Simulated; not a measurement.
# CaZnF4 (I4_1/a): H_i (bond centre, by F), q = +1

One charge state (+1) of a hydrogen interstitial in CaZnF4 (I4_1/a), run in a cell of 144 host atoms with 1 H put in.

Program: an electronic-structure code. Level of theory: plane-wave PAW DFT, PBEsol; relaxation and single points of a defect supercell at fixed charge in a uniform background. Results are calculated unless marked as measured.

## (1) Starting point

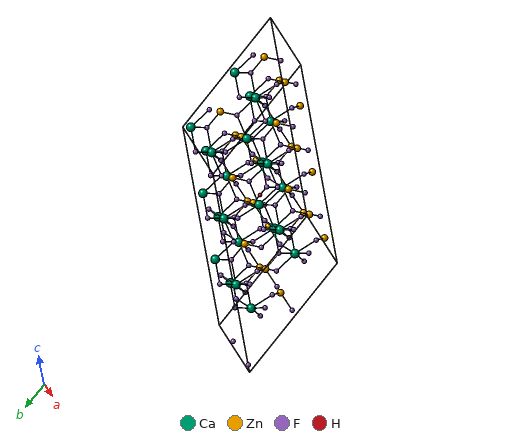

Start, viewed from a free direction; calcium teal, zinc orange, fluorine purple, hydrogen red. Bonds to atoms that aren't drawn are left out. H lies hidden behind other atoms in this view.

The cell holds 145 atoms: 24 Ca, 24 Zn, 96 F and 1 H. Its edges and angles: a = 13.264 Å, b = 13.264 Å, c = 19.896 Å, α = 133.4°, β = 133.4°, γ = 68.1°. It derives from CaZnF4 (space group I4_1/a). Nearest the centre at fractional (0.292, 0.683, 0.347): H145 at 0.00 Å, Zn52 at 0.96 Å, F54 at 0.97 Å, F48 at 2.37 Å, F57 at 2.37 Å, F43 at 2.54 Å, F58 at 2.60 Å, F56 at 2.63 Å. The cell carries charge +1.

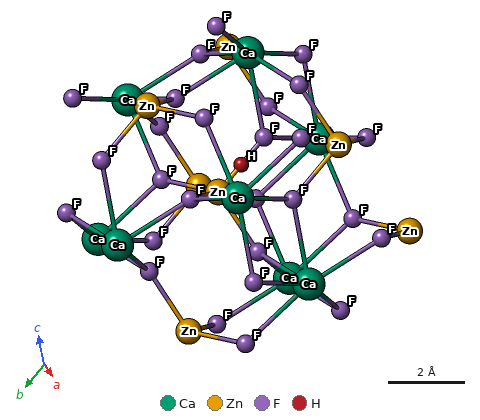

The atoms within 5 Å of the centre.

Known beforehand: the electronic dielectric constant, (2.43, 2.43, 2.40), and the static one, (13.46, 13.46, 11.12), from a response run on this crystal (DFPT, PBEsol) at that run's own cell.

The cell's shortest repeat is 12.4 Å.

## (2) Geometry, PBEsol

Each atom starts 0.03 Å or so off its site in a random direction. Forces are taken at the zone centre alone. The cell holds 1 electron fewer than the neutral one, with a uniform background that keeps it neutral on the whole.

Input file qp1.relax_smeared/input.yaml:

```yaml
crystal:
  lattice:
    - [-2.62574484, 2.62574484, 5.49474837]
    - [2.62574484, -2.62574484, 5.49474837]
    - [2.62574484, 2.62574484, -5.49474837]
  atoms:
    - { symbol: Ca, position: [0.75, 0.25, 0.5] }
    - { symbol: Ca, position: [0.0, 0.0, 0.0] }
    - { symbol: Zn, position: [0.25, 0.75, 0.5] }
    - { symbol: Zn, position: [0.5, 0.5, 0.0] }
    - { symbol: F, position: [0.33990486, 0.92229359, 0.94007374] }
    - { symbol: F, position: [0.67229359, 0.23221985, 0.08238873] }
    - { symbol: F, position: [0.14983112, 0.58990486, 0.91761127] }
    - { symbol: F, position: [0.98221985, 0.39983112, 0.05992626] }
    - { symbol: F, position: [0.76778015, 0.85016888, 0.44007374] }
    - { symbol: F, position: [0.60016888, 0.66009514, 0.58238873] }
    - { symbol: F, position: [0.07770641, 0.01778015, 0.41761127] }
    - { symbol: F, position: [0.41009514, 0.32770641, 0.55992626] }
  supercell: [2, 2, 3]
  defects:
    - { interstitial: { symbol: H, position: [0.292424, 0.68275, 0.346653] } }
total_charge: 1
basis:
  ecutwfc: 420
  xc_grid: 2
hamiltonian:
  xc: pbesol
kpoints:
  mp_grid: { grid: [1, 1, 1] }
scf:
  occupations: { method: fermi_dirac, width: 0.01 }
  max_iter: 100
output:
  forces: true
  charged_corrections: { epsilon: [2.43, 2.43, 2.4], static_epsilon: [13.46, 13.46, 11.12] }
relax:
  f_tol: 0.01
  max_steps: 80
  random_displacement: { amplitude: 0.03, seed: 7 }
checkpoint:
  write: "../qp1.relax_smeared.run"
  compress: false
  write_wavefunctions: true
  write_every: 100000
```

Command:

```sh
$ dft run input.yaml --threads 4 --pin off --max-ram 15073MiB --backend cpu --events-out ev --progress --plain --runs-dir out
```

Numbers of over 12 decimals in the logs are rounded to 6 here.

The program printed:

```text
[... repeated set-up lines and file paths are left out, and long positions are rounded to six places ...]
Engine: dft, aarch64-unknown-linux-gnu
Pseudopotentials: kind: paw
Pseudopotential: Ca, paw, valence charge 10, recommended cutoff 420 eV (normal), Ca.paw
Pseudopotential: Zn, paw, valence charge 12, recommended cutoff 420 eV (normal), Zn.paw
Pseudopotential: F, paw, valence charge 7, recommended cutoff 420 eV (normal), F.paw
Pseudopotential: H, paw, valence charge 1, recommended cutoff 420 eV (normal), H.paw
Functional definition: PBEsol
  exchange = pbesol_x
  correlation = pbesol_c
Crystal: 145 atoms, lattice volume = 1818.420 Å³
Basis set: ecut = 420 eV, 35603 PW (Γ), exchange–correlation on 180×180×270 points (8 copies of the dense FFT grid, shifted against one another)
Bands: 745, of which v1, the nominal top of the filled ones, is band 600 counted from 1 (599 counted from 0)
Symmetry: 1 space group operations
k-points: 1
Non-local potential: Ca, projectors of the file, l = 0: 3, l = 1: 2, l = 2: 2
Non-local potential: Zn, projectors of the file, l = 0: 2, l = 1: 2, l = 2: 3, l = 3: 1
Non-local potential: F, projectors of the file, l = 0: 2, l = 1: 2, l = 2: 1
Non-local potential: H, projectors of the file, l = 0: 2, l = 1: 1
PAW form: soft (Blöchl's): semilocal exchange-correlation on the pseudo side does not see the compensation charge
PAW frozen core: Ca, regenerated for the run's functional, and the local potential with it (the file was generated under x = pbe(κ = 0.804, μ = 0.219515), c = pbe(β = 0.066725))
PAW frozen core: Zn, regenerated for the run's functional, and the local potential with it (the file was generated under x = pbe(κ = 0.804, μ = 0.219515), c = pbe(β = 0.066725))
PAW frozen core: F, regenerated for the run's functional, and the local potential with it (the file was generated under x = pbe(κ = 0.804, μ = 0.219515), c = pbe(β = 0.066725))
PAW one-centre angular grid: Ca, 110 points (default); XC on 64 Gauss nodes
PAW one-centre angular grid: Zn, 590 points (default); XC on 64 Gauss nodes
PAW one-centre angular grid: F, 110 points (default); XC on 64 Gauss nodes
PAW one-centre angular grid: H, 110 points (default); XC on 64 Gauss nodes
Initial density: superposition of atomic densities (neutral atoms scaled as one to the charged cell's electrons: chi_scale 0, normalization atom), corrected by the library's trained network
Initial wavefunctions: pseudopotential atomic-orbital guess
Functional: x = pbesol(κ = 0.804, μ = 0.123457), c = pbesol(β = 0.046)
SCF iter   1: F=—  HF=-198826.681336 eV  |F-HF|=—  |Δ(HF+E_count)|=         —  Δρ=1.44e-2  dr2=3.08e0  ethr=1.77e-3  ⟨swp⟩=6.0  Hψ=3190  notcnv=0  defer=122
preconditioner: auto → Resta (q_TF=auto, 2.546 Å⁻¹)  ε∞=4.3  [insulator: Δε(μ)=4.428 eV  Ē_g=16.189 eV  σ=0.010 eV  W_gap=1.00  n_scr=490 (ndim 8)  ℏωp=29.6 eV  f_vac=0.095  D(μ)=0.00/eV (n_scr^D=0)  ε∞_Penn≈4.3]
SCF iter   2: F=—  HF=-198825.828823 eV  |F-HF|=—  |Δ(HF+E_count)|=   8.53e-1  Δρ=3.34e-3  dr2=4.34e-1  ethr=2.57e-4  ⟨swp⟩=3.0  Hψ=1442  notcnv=0  defer=137
SCF iter   3: F=—  HF=-198825.728897 eV  |F-HF|=—  |Δ(HF+E_count)|=   9.99e-2  Δρ=1.75e-3  dr2=1.87e-1  ethr=3.62e-5  ⟨swp⟩=3.0  Hψ=1442  notcnv=0  defer=137
SCF iter   4: F=—  HF=-198825.656483 eV  |F-HF|=—  |Δ(HF+E_count)|=   7.24e-2  Δρ=8.55e-4  dr2=1.24e-2  ethr=1.56e-5  ⟨swp⟩=5.0  Hψ=1617  notcnv=0  defer=137
SCF iter   5: F=—  HF=-198825.652094 eV  |F-HF|=—  |Δ(HF+E_count)|=   4.39e-3  Δρ=3.97e-4  dr2=2.52e-3  ethr=1.03e-6  ⟨swp⟩=2.0  Hψ=1441  notcnv=0  defer=137
SCF iter   6: F=—  HF=-198825.651224 eV  |F-HF|=—  |Δ(HF+E_count)|=   8.70e-4  Δρ=1.56e-4  dr2=4.04e-4  ethr=2.10e-7  ⟨swp⟩=2.0  Hψ=1185  notcnv=0  defer=137
SCF iter   7: F=—  HF=-198825.650931 eV  |F-HF|=—  |Δ(HF+E_count)|=   2.94e-4  Δρ=8.91e-5  dr2=9.35e-5  ethr=3.37e-8  ⟨swp⟩=3.0  Hψ=1189  notcnv=0  defer=137
SCF iter   8: F=—  HF=-198825.650923 eV  |F-HF|=—  |Δ(HF+E_count)|=   7.26e-6  Δρ=1.73e-5  dr2=4.16e-6  ethr=7.80e-9  ⟨swp⟩=3.0  Hψ=1189  notcnv=0  defer=137
SCF iter   9: F=-198825.650928 eV  HF=-198825.650928 eV  |F-HF|=3.20e-7  |Δ(HF+E_count)|=   5.14e-6  Δρ=9.74e-6  dr2=1.24e-6  ethr=2.08e-10  ⟨swp⟩=4.0  Hψ=2130  notcnv=0
SCF 1 converged in 9 iterations: F = -198825.650928 eV  dr2 = 1.24e-6
  greatest PAW one-centre occupation: 0.996 electrons in one spin orbital (limit 2), on the Ca atom at site 84 (counted from 0), in its partial waves of l = 0
relax step   1: F+E_penalty+E_count = -198825.65092809 eV  Δ(F+E_penalty+E_count) = +0.000e0 eV  max|allowed force component| = 2.309e1 eV/Å  Δτ_max = 0.0000 Å  (9 SCF iters, dr2 threshold 2.50e-6 eV, accepted)
[... the SCF cycles and remarks between the steps are left out from here to the last step ...]
relax step   2: F+E_penalty+E_count = -198830.49522668 eV  Δ(F+E_penalty+E_count) = -4.844e0 eV  max|allowed force component| = 1.090e1 eV/Å  Δτ_max = 0.1777 Å  (7 SCF iters, dr2 threshold 1.00e-4 eV, accepted)
relax step   3: F+E_penalty+E_count = -198832.77262660 eV  Δ(F+E_penalty+E_count) = -2.277e0 eV  max|allowed force component| = 4.500e0 eV/Å  Δτ_max = 0.1839 Å  (7 SCF iters, dr2 threshold 1.00e-4 eV, accepted)
relax step   4: F+E_penalty+E_count = -198833.85422467 eV  Δ(F+E_penalty+E_count) = -1.082e0 eV  max|allowed force component| = 1.893e0 eV/Å  Δτ_max = 0.1929 Å  (7 SCF iters, dr2 threshold 1.00e-4 eV, accepted)
relax step   5: F+E_penalty+E_count = -198834.27754363 eV  Δ(F+E_penalty+E_count) = -4.233e-1 eV  max|allowed force component| = 1.081e0 eV/Å  Δτ_max = 0.2000 Å  (7 SCF iters, dr2 threshold 1.00e-4 eV, accepted)
relax step   6: F+E_penalty+E_count = -198834.53031693 eV  Δ(F+E_penalty+E_count) = -2.528e-1 eV  max|allowed force component| = 1.364e0 eV/Å  Δτ_max = 0.2000 Å  (6 SCF iters, dr2 threshold 1.00e-4 eV, accepted)
relax step   7: F+E_penalty+E_count = -198834.73082581 eV  Δ(F+E_penalty+E_count) = -2.005e-1 eV  max|allowed force component| = 1.236e0 eV/Å  Δτ_max = 0.1932 Å  (6 SCF iters, dr2 threshold 1.00e-4 eV, accepted)
relax step   8: F+E_penalty+E_count = -198834.88965025 eV  Δ(F+E_penalty+E_count) = -1.588e-1 eV  max|allowed force component| = 1.405e0 eV/Å  Δτ_max = 0.1950 Å  (6 SCF iters, dr2 threshold 1.00e-4 eV, accepted)
relax step   9: F+E_penalty+E_count = -198835.03473257 eV  Δ(F+E_penalty+E_count) = -1.451e-1 eV  max|allowed force component| = 1.074e0 eV/Å  Δτ_max = 0.1946 Å  (6 SCF iters, dr2 threshold 1.00e-4 eV, accepted)
relax step  10: F+E_penalty+E_count = -198835.14264091 eV  Δ(F+E_penalty+E_count) = -1.079e-1 eV  max|allowed force component| = 3.685e-1 eV/Å  Δτ_max = 0.2000 Å  (6 SCF iters, dr2 threshold 1.00e-4 eV, accepted)
relax step  11: F+E_penalty+E_count = -198835.21148585 eV  Δ(F+E_penalty+E_count) = -6.884e-2 eV  max|allowed force component| = 3.054e-1 eV/Å  Δτ_max = 0.1709 Å  (7 SCF iters, dr2 threshold 1.60e-5 eV, accepted)
relax step  12: F+E_penalty+E_count = -198835.32679912 eV  Δ(F+E_penalty+E_count) = -1.153e-1 eV  max|allowed force component| = 3.655e-1 eV/Å  Δτ_max = 0.1941 Å  (7 SCF iters, dr2 threshold 1.10e-5 eV, accepted)
relax step  13: F+E_penalty+E_count = -198835.41856326 eV  Δ(F+E_penalty+E_count) = -9.176e-2 eV  max|allowed force component| = 3.722e-1 eV/Å  Δτ_max = 0.1945 Å  (6 SCF iters, dr2 threshold 9.18e-5 eV, accepted)
relax step  14: F+E_penalty+E_count = -198835.46625834 eV  Δ(F+E_penalty+E_count) = -4.770e-2 eV  max|allowed force component| = 2.667e-1 eV/Å  Δτ_max = 0.2000 Å  (6 SCF iters, dr2 threshold 1.00e-4 eV, accepted)
relax step  15: F+E_penalty+E_count = -198835.46842657 eV  Δ(F+E_penalty+E_count) = -2.168e-3 eV  max|allowed force component| = 2.250e-1 eV/Å  Δτ_max = 0.0074 Å  (4 SCF iters, dr2 threshold 3.65e-5 eV, accepted)
relax step  16: F+E_penalty+E_count = -198835.42823732 eV  Δ(F+E_penalty+E_count) = +4.019e-2 eV  max|allowed force component| = 5.671e-1 eV/Å  Δτ_max = 0.1984 Å  (7 SCF iters, dr2 threshold 2.60e-5 eV, rejected (line search))
relax step  17: F+E_penalty+E_count = -198835.47262883 eV  Δ(F+E_penalty+E_count) = -4.202e-3 eV  max|allowed force component| = 3.994e-1 eV/Å  Δτ_max = 0.0992 Å  (10 SCF iters, accepted)
relax step  18: F+E_penalty+E_count = -198835.48762167 eV  Δ(F+E_penalty+E_count) = -1.499e-2 eV  max|allowed force component| = 5.823e-2 eV/Å  Δτ_max = 0.0523 Å  (6 SCF iters, dr2 threshold 1.00e-4 eV, accepted)
relax step  19: F+E_penalty+E_count = -198835.48763223 eV  Δ(F+E_penalty+E_count) = -1.056e-5 eV  max|allowed force component| = 5.824e-2 eV/Å  Δτ_max = 0.0000 Å  (5 SCF iters, accepted)
relax step  20: F+E_penalty+E_count = -198835.48926126 eV  Δ(F+E_penalty+E_count) = -1.629e-3 eV  max|allowed force component| = 1.548e-1 eV/Å  Δτ_max = 0.0689 Å  (9 SCF iters, dr2 threshold 2.12e-7 eV, accepted)
relax step  21: F+E_penalty+E_count = -198835.49118152 eV  Δ(F+E_penalty+E_count) = -1.920e-3 eV  max|allowed force component| = 6.321e-2 eV/Å  Δτ_max = 0.0298 Å  (5 SCF iters, dr2 threshold 2.40e-5 eV, accepted)
relax step  22: F+E_penalty+E_count = -198835.49165705 eV  Δ(F+E_penalty+E_count) = -4.755e-4 eV  max|allowed force component| = 1.937e-2 eV/Å  Δτ_max = 0.0110 Å  (7 SCF iters, dr2 threshold 6.66e-7 eV, accepted)
SCF iter   1: F=—  HF=-198835.492780 eV  |F-HF|=—  |Δ(HF+E_count)|=         —  Δρ=3.92e-4  dr2=1.26e-3  ethr=9.31e-7  ⟨swp⟩=5.0  Hψ=1794  notcnv=0  defer=138
SCF iter   2: F=—  HF=-198835.492273 eV  |F-HF|=—  |Δ(HF+E_count)|=   5.07e-4  Δρ=1.78e-4  dr2=2.44e-4  ethr=1.05e-7  ⟨swp⟩=3.0  Hψ=1241  notcnv=0  defer=138
SCF iter   3: F=—  HF=-198835.492173 eV  |F-HF|=—  |Δ(HF+E_count)|=   9.92e-5  Δρ=2.89e-5  dr2=8.77e-6  ethr=2.03e-8  ⟨swp⟩=3.0  Hψ=1272  notcnv=0  defer=138
SCF iter   4: F=—  HF=-198835.491837 eV  |F-HF|=—  |Δ(HF+E_count)|=   3.37e-4  Δρ=1.36e-5  dr2=2.10e-6  ethr=7.31e-10  ⟨swp⟩=3.0  Hψ=1416  notcnv=0  defer=138
SCF iter   5: F=—  HF=-198835.491837 eV  |F-HF|=—  |Δ(HF+E_count)|=   7.89e-9  Δρ=5.84e-6  dr2=3.69e-7  ethr=1.75e-10  ⟨swp⟩=2.0  Hψ=1183  notcnv=0  defer=138
SCF iter   6: F=-198835.491837 eV  HF=-198835.491837 eV  |F-HF|=9.09e-8  |Δ(HF+E_count)|=   3.29e-8  Δρ=2.62e-6  dr2=8.94e-8  ethr=8.33e-12  ⟨swp⟩=5.0  Hψ=2360  notcnv=0
SCF 23 converged in 6 iterations: F = -198835.491837 eV  dr2 = 8.94e-8
relax step  23: F+E_penalty+E_count = -198835.49183670 eV  Δ(F+E_penalty+E_count) = -1.796e-4 eV  max|allowed force component| = 6.531e-3 eV/Å  Δτ_max = 0.0061 Å  (6 SCF iters, accepted)
NSCF: frozen V_eff on 1 k-points
the band table was solved once a step of the walk had ended and its energy, with any forces and stress, was formed, with the checks that follow a solve (2612 applications of the Hamiltonian). They found nothing against the state; [...]
SCF converged after 6 iterations
Free energy (F): -198835.491837 eV
Harris-Foulkes:  -198835.491837 eV  (|F-HF|=9.09e-8)
Internal energy: -198835.491837 eV  (E = F + TS)
E sigma→0 (E₀):  -198835.491837 eV
Fermi energy:    5.783991 eV
--- Per-component energies (eV) ---
  E_band       = -5870.103086
  E_kinetic    = 29629.439417
  E_local      = -112684.430816  (includes V_loc(G=0)·N_el)
  E_nonlocal   = 23627.136015
  E_hartree    = 43163.203876
  E_xc         = -14038.381257
  E_vxc        = -15053.570667  (∫ρ·V_xc dr)
  E_paw        = -81855.155920  (= ΣΔE_a)
  E_vpaw       = -17715.281629  (= ΣTr[D̂ρ^β])
  E_aug_tail   = 0.187644  (compensation charges beyond the density's cutoff)
  E_ewald      = -86703.552869
  E_core_change = 26.062075  (= ΣΔE_core)
  E_smearing   = -0.000000  (= −TS)
  E_closure    = -0.000000  (closes the sum)
  E_deformation_potential = 13.614442  (in the stress; not in F)
  Σ components = -198835.491837   (vs F -198835.491837, Δ=0.00e0)
--- Forces (eV/Å), atoms counted from 1 ---
  atom   1  Ca    -0.00004247     0.00027245     0.00004832
  atom   2  Ca     0.00043045     0.00064300    -0.00132754
  [... 40 atoms left out ...]
  atom  43  F      0.00061145     0.00055642     0.00132799
  [... 3 atoms left out ...]
  atom  47  F     -0.00127213     0.00140452    -0.00168618
  atom  48  F     -0.00477363    -0.00226582     0.00112677
  [... 3 atoms left out ...]
  atom  52  Zn     0.00323028    -0.00146512     0.00032421
  [... 1 atom left out ...]
  atom  54  F      0.00233021     0.00415147     0.00495352
  [... 1 atom left out ...]
  atom  56  F     -0.00041718    -0.00013137    -0.00026041
  atom  57  F      0.00110913     0.00040170    -0.00146213
  atom  58  F     -0.00552408     0.00611463    -0.00151820
  [... 63 atoms left out ...]
  atom 122  Ca    -0.00075881    -0.00035114     0.00048310
  [... 22 atoms left out ...]
  atom 145  H      0.00141681    -0.00653158    -0.00447523
  max |Σ_I F_I| component: 2.14e-4 eV/Å
--- Charged-cell corrections in eV (Makov–Payne, q = +1.000 e, ε = [13.460, 13.460, 11.120]) ---
  F (periodic)     = -198835.491837  (uncorrected; the corrections below are reported, never added to it)
  E_corr1          = +0.134407  (monopole, q²α_M/2ε̄L, of the cell on which ε is isotropic)
  F Makov-Payne    = -198835.357430  (F + E_corr1; no measured alignment; for a localised charge, not one spread in a band: unchecked)
  no potential alignment in this run, which stands beside a crystal: run the host's input off dft write-host-input, and read the two finished runs by dft place-levels (neither reads a slab, a wire or a sheet, whose cell leaves a vacuum)
--- Band table (eV) ---
  k-point 0: bands = ["-33.0395", "-33.0102", "-32.8584", "-32.7871", [... 737 left out ...] "13.8714", "13.8842", "13.8931", "13.9034"]
--- Relaxed structure (23 steps of the walk, 22 accepted, 0 SCFs on fresh bases) ---
  F+E_penalty+E_count = -198835.49183670 eV   max|allowed force component| = 6.531e-3 eV/Å
  atoms:
    - { symbol: Ca, position: [0.372711, 0.130382, 0.167985] }
    - { symbol: Ca, position: [-0.000855, -0.001017, -0.001689] }
    [... 40 atoms left out ...]
    - { symbol: F, position: [0.072310, 0.795309, 0.299887] }
    [... 3 atoms left out ...]
    - { symbol: F, position: [0.032666, 0.501338, 0.130394] }
    - { symbol: F, position: [0.204094, 0.646465, 0.173291] }
    [... 3 atoms left out ...]
    - { symbol: Zn, position: [0.240905, 0.782468, 0.319989] }
    [... 1 atom left out ...]
    - { symbol: F, position: [0.310994, 0.661120, 0.375149] }
    [... 1 atom left out ...]
    - { symbol: F, position: [0.479868, 0.704727, 0.352632] }
    - { symbol: F, position: [0.382550, 0.933849, 0.485577] }
    - { symbol: F, position: [0.289483, 0.825074, 0.520198] }
    [... 63 atoms left out ...]
    - { symbol: Ca, position: [0.500198, 0.501614, 0.332058] }
    [... 22 atoms left out ...]
    - { symbol: H, position: [0.291434, 0.745111, 0.439932] }
```

Run time: 26 min. Hardware: 4 threads of Arm Neoverse N1, shared host; peak memory 4.4 GiB; 1.7 h of CPU time.

Relaxation path (22 of 23):

```csv
step,energy less that of the first step (eV),largest force component (eV/Å)
1,0.0000,23.0907
2,-4.8443,10.8957
3,-7.1217,4.4995
4,-8.2033,1.8928
5,-8.6266,1.0808
6,-8.8794,1.3637
7,-9.0799,1.2357
8,-9.2387,1.4048
9,-9.3838,1.0736
10,-9.4917,0.3685
11,-9.5606,0.3054
13,-9.7676,0.3722
14,-9.8153,0.2667
15,-9.8175,0.2250
16,-9.7773,0.5671
17,-9.8217,0.3994
18,-9.8367,0.0582
19,-9.8367,0.0582
20,-9.8383,0.1548
21,-9.8403,0.0632
22,-9.8407,0.0194
23,-9.8409,0.0065
```

Relaxation step 16 was tried and not accepted.

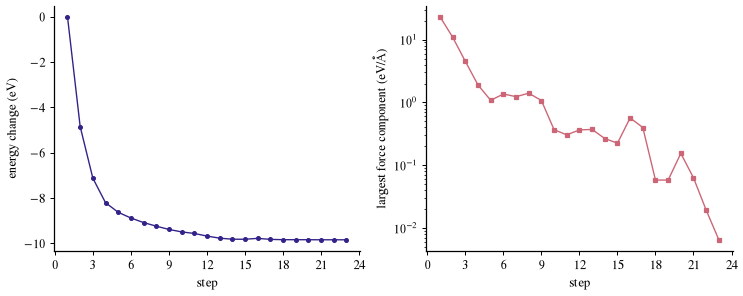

Energy and largest force along the relaxation.

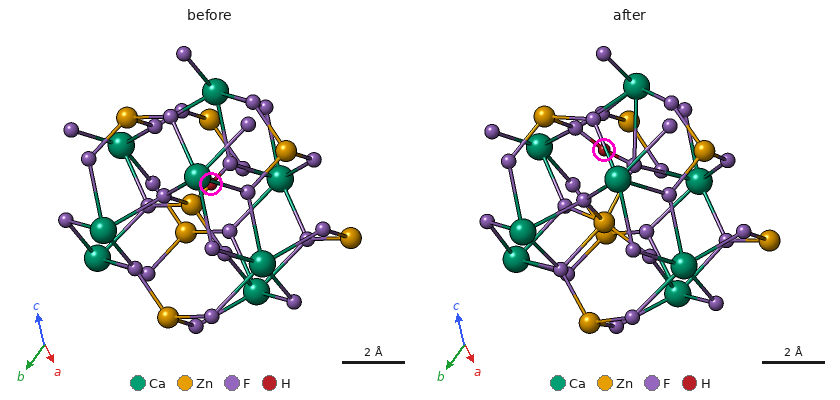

Before and after: the atoms that start within 5 Å of the centre. H145, which moves most, is ringed if it is among them.

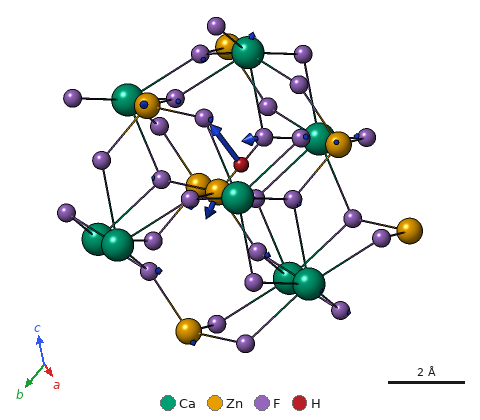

Displacements in the relaxation from the typed sites near the centre, scaled; the longest in the cell stands for 1.43 Å.

The atoms that moved most (Å, from the sites as typed, ahead of the random displacement):

| atom | dx | dy | dz | length |
| --- | --- | --- | --- | --- |
| H145 | 1.067 | 0.402 | -0.864 | 1.430 |
| Zn52 | 0.112 | -0.324 | 0.476 | 0.586 |
| F54 | 0.481 | -0.256 | -0.019 | 0.545 |
| Zn51 | 0.091 | -0.151 | -0.171 | 0.245 |
| Ca49 | -0.008 | 0.163 | -0.173 | 0.238 |
| F41 | -0.192 | 0.076 | 0.011 | 0.207 |
| F129 | -0.151 | 0.099 | 0.083 | 0.199 |
| F48 | -0.192 | -0.019 | 0.018 | 0.194 |

The largest force component ends at 0.0065 eV/Å, within the tolerance of 0.01 eV/Å. The energy fell by 9.84 eV, counted from the randomly displaced start.

Neighbours of H145 at the end:

```csv
atom,distance (Å)
F54,1.114
F58,1.178
Zn52,2.360
Ca49,2.392
F57,2.486
F43,2.577
F127,2.755
Zn51,2.908
Ca98,2.965
F5,2.966
```

Among the atoms that came to bonding distance: F58–H145 1.18 Å (from 2.60).

[end of part 1 of 2]

[Logs are printed without paths, hosts, clocks, repeated set-up lines and the standing remarks that a program may print on its own settings, such as how far it seeks lower states.]

[Hosts, paths, dates, database ids (printed as entryN), source tags and the programs' standing remarks are cut or masked in the printed files.]

[A defect's name tells the site on which it was built; relaxed atoms can leave that site.]

[For some hosts the program warned that the k-mesh of the response run may be too coarse for force constants and the static dielectric constant; such warnings are not shown here.]
